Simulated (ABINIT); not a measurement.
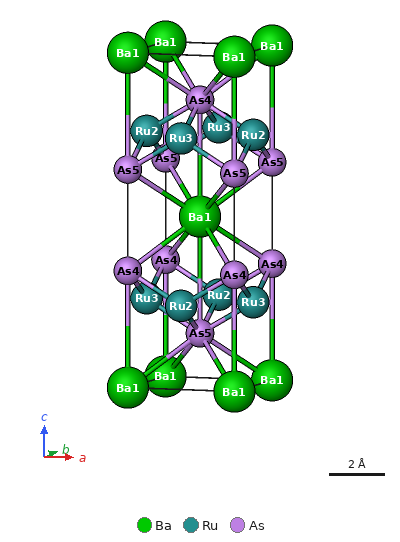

The structure (ball-and-stick view of the cell 2 times as large as that of the calculation, set on its symmetry axes, seen slightly off an axis; atoms are numbered from 1 in the order of the input). An atom can appear more than once, as a periodic image.

# Run report: BaRu2As2, positron calculation (part 1 of 2)

System: BaRu2As2 (I4/mmm, 5 atoms in the cell).
Method: Kohn-Sham DFT of a periodic cell, PBEsol, JTH PAW PBE v2.0, no spin polarisation (ABINIT 10.8.3).

The structure derives from a Materials Project entry.

Input
```
ndtset 2

pp_dirpath "./"
pseudos "Ba.GGA_PBE-JTH.xml, Ru.GGA_PBE-JTH.xml, As.GGA_PBE-JTH.xml"

acell 3*1.0 Angstrom
rprim
    -2.0856048413     2.0856048413     6.2124597899
     2.0856048413    -2.0856048413     6.2124597899
     2.0856048413     2.0856048413    -6.2124597899
ntypat 3
znucl 56 44 33
natom 5
typat 1 2 2 3 3
xred
            0.0            0.0            0.0
            1/4            3/4            1/2
            3/4            1/4            1/2
   0.3486327400   0.3486327400            0.0
   0.6513672600   0.6513672600            0.0

ecut 13.0
pawecutdg 26.0

ixc -116133

nstep 80

iomode 3
prteig 0
prtebands 0
prtwf 0

kptopt1 1
ngkpt1 6 6 6
nshiftk1 1
shiftk1 0.0 0.0 0.0
nband1 44
occopt1 3
tsmear1 0.00367493
tolvrs1 1.0e-10
prtden1 1

positron2 1
ixcpositron2 3
getden2 1
kptopt2 0
nkpt2 1
kpt2 0.0 0.0 0.0
nband2 1
occopt2 2
occ2 1.0
posocc2 1.0
toldfe2 1.0e-7
nline2 10
nnsclo2 2
optforces2 0
optstress2 0
prtden2 0
```

Hardware: 1 thread of Intel Xeon @ 2.90GHz (Ice Lake), 16 GiB of memory available, shared host.

Command:
```bash
abinit run.abi > log 2>&1
```

The program's output
```
.Version 10.8.3 of ABINIT
 DATASET    1 : space group I4/m m m (#139); Bravais tI (body-center tetrag.)
================================================================================
 Values of the parameters that define the memory need for DATASET  1.
     intxc =       0    ionmov =       0      iscf =      17    lmnmax =      18
     lnmax =       6     mgfft =      45  mpssoang =       3    mqgrid =    3001
     natom =       5  nloc_mem =       2    nspden =       1   nspinor =       1
    nsppol =       1      nsym =      16    n1xccc =       1    ntypat =       3
    occopt =       3   xclevel =       2
       mpw =        1649          nfft =       91125          nkpt =          30
 PAW method is used; the additional fine FFT grid is defined by:
   mgfftf=        60    nfftf =    216000
================================================================================
================================================================================

 DATASET    2 : space group I4/m m m (#139); Bravais tI (body-center tetrag.)
================================================================================
 Values of the parameters that define the memory need for DATASET  2.
     intxc =       0    ionmov =       0      iscf =      17    lmnmax =      18
     lnmax =       6     mgfft =      45  mpssoang =       3    mqgrid =    3001
     natom =       5  nloc_mem =       2    nspden =       1   nspinor =       1
    nsppol =       1      nsym =      16    n1xccc =       1    ntypat =       3
    occopt =       2   xclevel =       2
       mpw =         812          nfft =       91125          nkpt =           1
 PAW method is used; the additional fine FFT grid is defined by:
   mgfftf=        60    nfftf =    216000
================================================================================
================================================================================

--------------------------------------------------------------------------------
------------- Echo of variables that govern the present computation ------------
--------------------------------------------------------------------------------
 -outvars: echo values of preprocessed input variables --------
            acell      1.8897261259E+00  1.8897261259E+00  1.8897261259E+00 Bohr
              amu      1.37327000E+02  1.01070000E+02  7.49215900E+01
             ecut      1.30000000E+01 Hartree
           getden1          0
           getden2          1
              ixc     -116133
      ixcpositron1          1
      ixcpositron2          3
           jdtset        1    2
           kptopt1          1
           kptopt2          0
         kptrlatt        6    0    0      0    6    0      0    0    6
          kptrlen1     4.72946635E+01
          kptrlen2     3.00000000E+01
            natom           5
            nband1         44
            nband2          1
           ndtset           2
            ngfft          45      45      45
          ngfftdg          60      60      60
             nkpt1         30
             nkpt2          1
            nline1          4
            nline2         10
           nnsclo1          0
           nnsclo2          2
            nstep          80
             nsym          16
           ntypat           3
           occopt1          3
           occopt2          2
        optforces1          2
        optforces2          0
        optstress1          1
        optstress2          0
        pawecutdg      2.60000000E+01 Hartree
         positron1          0
         positron2          1
           prtden1          1
           prtden2          0
        prtebands           0
           prteig           0
            prtwf           0
            rprim     -2.0856048413E+00  2.0856048413E+00  6.2124597899E+00
                       2.0856048413E+00 -2.0856048413E+00  6.2124597899E+00
                       2.0856048413E+00  2.0856048413E+00 -6.2124597899E+00
           shiftk1     0.00000000E+00  0.00000000E+00  0.00000000E+00
           shiftk2     5.00000000E-01  5.00000000E-01  5.00000000E-01
          spgroup         139
           toldfe1     0.00000000E+00 Hartree
           toldfe2     1.00000000E-07 Hartree
           tolvrs1     1.00000000E-10
           tolvrs2     0.00000000E+00
           tsmear1     3.67493000E-03 Hartree
           tsmear2     1.00000000E-02 Hartree
            typat      1  2  2  3  3
           useylm           1
           xangst      0.0000000000E+00  0.0000000000E+00  0.0000000000E+00
                       2.0856048413E+00  1.2095418244E-16  3.1062298949E+00
                       1.7266188965E-18  2.0856048413E+00  3.1062298949E+00
                      -3.6043779154E-19 -1.2931143018E-21  4.3317337574E+00
                       3.4716463001E-16 -3.4784046920E-16  8.0931858224E+00
            xcart      0.0000000000E+00  0.0000000000E+00  0.0000000000E+00
                       3.9412219569E+00  2.2857027860E-16  5.8699237856E+00
                       3.2628368382E-18  3.9412219569E+00  5.8699237856E+00
                      -6.8112871143E-19 -2.4436318799E-21  8.1857904518E+00
                       6.5604607131E-16 -6.5732322229E-16  1.5293904690E+01
             xred      0.0000000000E+00  0.0000000000E+00  0.0000000000E+00
                       2.5000000000E-01  7.5000000000E-01  5.0000000000E-01
                       7.5000000000E-01  2.5000000000E-01  5.0000000000E-01
                       3.4863274000E-01  3.4863274000E-01 -8.6720863578E-20
                       6.5136726000E-01  6.5136726000E-01 -1.6202474642E-19
            znucl       56.00000   44.00000   33.00000

================================================================================

 chkinp: Checking input parameters for consistency, jdtset=   1.

 chkinp: Checking input parameters for consistency, jdtset=   2.

================================================================================
== DATASET  1 ==================================================================

--- !DatasetInfo
iteration_state: {dtset: 1, }
dimensions: {natom: 5, nkpt: 30, mband: 44, nsppol: 1, nspinor: 1, nspden: 1, mpw: 1649, }
cutoff_energies: {ecut:  13.0, pawecutdg:  26.0, }
electrons: {nelect:   7.20000000E+01, charge:   0.00000000E+00, occopt:   3.00000000E+00, tsmear:   3.67493000E-03, }
meta: {optdriver: 0, ionmov: 0, optcell: 0, iscf: 17, paral_kgb: 0, }
...

 Real(R)+Recip(G) space primitive vectors, cartesian coordinates (Bohr,Bohr^-1):
 R(1)= -3.9412220  3.9412220 11.7398476  G(1)=  0.0000000  0.1268642  0.0425900
 R(2)=  3.9412220 -3.9412220 11.7398476  G(2)=  0.1268642  0.0000000  0.0425900
 R(3)=  3.9412220  3.9412220-11.7398476  G(3)=  0.1268642  0.1268642  0.0000000
 Unit cell volume ucvol=  7.2943103E+02 bohr^3
 Angles (23,13,12)=  1.44691870E+02  1.44691870E+02  5.07939469E+01 degrees

 Coarse grid specifications (used for wave-functions):

 getcut: wavevector=  0.0000  0.0000  0.0000  ngfft=  45  45  45
         ecut(hartree)=     13.000   => boxcut(ratio)=   2.08603

 Fine grid specifications (used for densities):

 getcut: wavevector=  0.0000  0.0000  0.0000  ngfft=  60  60  60
         ecut(hartree)=     26.000   => boxcut(ratio)=   2.01291

--- Pseudopotential description ------------------------------------------------
- pspini: atom type   1  psp file is ./Ba.GGA_PBE-JTH.xml
 Pseudopotential format is: paw10
 basis_size (lnmax)=  6 (lmn_size= 18), orbitals=   0   0   1   1   2   2
 Spheres core radius: rc_sph= 2.31518568
 Shapefunction is SIN type: shapef(r)=[sin(pi*r/rshp)/(pi*r/rshp)]**2
 Radius for shape functions =  1.90897922
 Compensation charge density is not taken into account in XC energy/potential

- pspini: atom type   2  psp file is ./Ru.GGA_PBE-JTH.xml
 Pseudopotential format is: paw10
 basis_size (lnmax)=  6 (lmn_size= 18), orbitals=   0   0   1   1   2   2
 Spheres core radius: rc_sph= 2.21046734
 Shapefunction is SIN type: shapef(r)=[sin(pi*r/rshp)/(pi*r/rshp)]**2
 Radius for shape functions =  2.00219127
 Compensation charge density is not taken into account in XC energy/potential

- pspini: atom type   3  psp file is ./As.GGA_PBE-JTH.xml
 Pseudopotential format is: paw10
 basis_size (lnmax)=  6 (lmn_size= 18), orbitals=   0   0   1   1   2   2
 Spheres core radius: rc_sph= 2.10391912
 Shapefunction is BESSEL type: shapef(r,l)=aa(1,l)*jl(q(1,l)*r)+aa(2,l)*jl(q(2,l)*r)
 Radius for shape functions =  1.70360438
 Compensation charge density is not taken into account in XC energy/potential

   1.24469663E+04                                ecore*ucvol(ha*bohr**3)
--------------------------------------------------------------------------------

================================================================================

--- !BeginCycle
iteration_state: {dtset: 1, }
solver: {iscf: 17, nstep: 80, nline: 4, wfoptalg: 10, }
tolerances: {tolvrs: 1.00E-10, }
...

     iter   Etot(hartree)      deltaE(h)  residm     nres2
 ETOT  1  -441.85186663985    -4.419E+02 9.152E+00 3.142E+01
 ETOT  2  -445.14682814573    -3.295E+00 5.859E-02 3.499E+01
 ETOT  3  -445.03424388637     1.126E-01 2.517E-02 3.432E+00
 ETOT  4  -445.03193281264     2.311E-03 5.608E-03 1.262E+00
 ETOT  5  -445.02296594887     8.967E-03 9.629E-03 3.104E-01
 ETOT  6  -445.02180472583     1.161E-03 7.660E-03 6.489E-02
 ETOT  7  -445.02167294356     1.318E-04 4.426E-03 3.147E-03
 ETOT  8  -445.02167043759     2.506E-06 5.114E-03 2.221E-04
 ETOT  9  -445.02167220141    -1.764E-06 3.561E-03 1.867E-04
 ETOT 10  -445.02167124256     9.588E-07 4.053E-03 5.910E-06
 ETOT 11  -445.02167127479    -3.223E-08 1.843E-03 2.225E-06
 ETOT 12  -445.02167126924     5.548E-09 2.527E-03 2.589E-07
 ETOT 13  -445.02167126896     2.806E-10 8.660E-04 1.901E-08
 ETOT 14  -445.02167126895     8.129E-12 2.067E-03 2.981E-09
 ETOT 15  -445.02167126894     7.390E-12 9.672E-04 3.860E-10
 ETOT 16  -445.02167126894    -9.095E-13 2.014E-03 6.242E-11

 At SCF step   16       nres2   =  6.24E-11 < tolvrs=  1.00E-10 =>converged.

 Cartesian components of stress tensor (hartree/bohr^3)
  sigma(1 1)=  9.06107122E-05  sigma(3 2)=  0.00000000E+00
  sigma(2 2)=  9.06107122E-05  sigma(3 1)=  0.00000000E+00
  sigma(3 3)=  8.52920506E-05  sigma(2 1)=  0.00000000E+00

--- !ResultsGS
iteration_state: {dtset: 1, }
comment   : Summary of ground state results
lattice_vectors:
- [ -3.9412220,   3.9412220,  11.7398476, ]
- [  3.9412220,  -3.9412220,  11.7398476, ]
- [  3.9412220,   3.9412220, -11.7398476, ]
lattice_lengths: [  12.99579,   12.99579,   12.99579, ]
lattice_angles: [144.692, 144.692,  50.794, ] # degrees, (23, 13, 12)
lattice_volume:   7.2943103E+02
convergence: {deltae: -9.095E-13, res2:  6.242E-11, residm:  2.014E-03, diffor: null, }
etotal    :  -4.45021671E+02
entropy   :   0.00000000E+00
fermie    :   2.67814089E-01
cartesian_stress_tensor: # hartree/bohr^3
- [  9.06107122E-05,   0.00000000E+00,   0.00000000E+00, ]
- [  0.00000000E+00,   9.06107122E-05,   0.00000000E+00, ]
- [  0.00000000E+00,   0.00000000E+00,   8.52920506E-05, ]
pressure_GPa:  -2.6137E+00
xred      :
- [  0.0000E+00,   0.0000E+00,   0.0000E+00, Ba]
- [  2.5000E-01,   7.5000E-01,   5.0000E-01, Ru]
- [  7.5000E-01,   2.5000E-01,   5.0000E-01, Ru]
- [  3.4863E-01,   3.4863E-01,  -8.6721E-20, As]
- [  6.5137E-01,   6.5137E-01,  -1.6202E-19, As]
cartesian_forces: # hartree/bohr
- [ -7.20567429E-31,   2.40187538E-31,  -0.00000000E+00, ]
- [ -5.52432168E-30,  -2.96231530E-30,  -1.61268378E-30, ]
- [  7.68600251E-30,   2.24175181E-30,   8.06341889E-31, ]
- [  5.18683998E-19,   8.50031286E-20,   1.84341291E-03, ]
- [ -5.18683998E-19,  -8.50031286E-20,  -1.84341291E-03, ]
force_length_stats: {min:   7.59544254E-31, max:   1.84341291E-03, mean:   7.37365162E-04, }
...

 Integrated electronic density in atomic spheres:
 ------------------------------------------------
 Atom  Sphere_radius  Integrated_density
    1        2.31519          6.48575372
    2        2.21047         13.78975795
    3        2.21047         13.78975795
    4        2.10392         12.74302916
    5        2.10392         12.74302916

================================================================================

 ----iterations are completed or convergence reached----

 Mean square residual over all n,k,spin=   50.721E-07; max=  20.144E-04
 reduced coordinates (array xred) for    5 atoms
       0.000000000000      0.000000000000      0.000000000000
       0.250000000000      0.750000000000      0.500000000000
       0.750000000000      0.250000000000      0.500000000000
       0.348632740000      0.348632740000     -0.000000000000
       0.651367260000      0.651367260000     -0.000000000000
 rms dE/dt=  1.3687E-02; max dE/dt=  2.1641E-02; dE/dt below (all hartree)
    1       0.000000000000      0.000000000000      0.000000000000
    2       0.000000000000      0.000000000000      0.000000000000
    3       0.000000000000     -0.000000000000     -0.000000000000
    4      -0.021641386524     -0.021641386524      0.021641386524
    5       0.021641386524      0.021641386524     -0.021641386524

 cartesian coordinates (angstrom) at end:
    1      0.00000000000000     0.00000000000000     0.00000000000000
    2      2.08560484130000     0.00000000000000     3.10622989495000
    3      0.00000000000000     2.08560484130000     3.10622989495000
    4     -0.00000000000000    -0.00000000000000     4.33173375738532
    5      0.00000000000000    -0.00000000000000     8.09318582241468

 cartesian forces (hartree/bohr) at end:
    1     -0.00000000000000     0.00000000000000    -0.00000000000000
    2     -0.00000000000000    -0.00000000000000    -0.00000000000000
    3      0.00000000000000     0.00000000000000     0.00000000000000
    4      0.00000000000000     0.00000000000000     0.00184341290576
    5     -0.00000000000000    -0.00000000000000    -0.00184341290576
 frms,max,avg= 6.7311922E-04 1.8434129E-03   0.000E+00  0.000E+00  0.000E+00 h/b
```

Timing: the ABINIT run behind this (5 atoms in its input) took 3.6 min on one thread of Intel Xeon Platinum 8375C (Ice Lake). The machine was shared with other jobs.
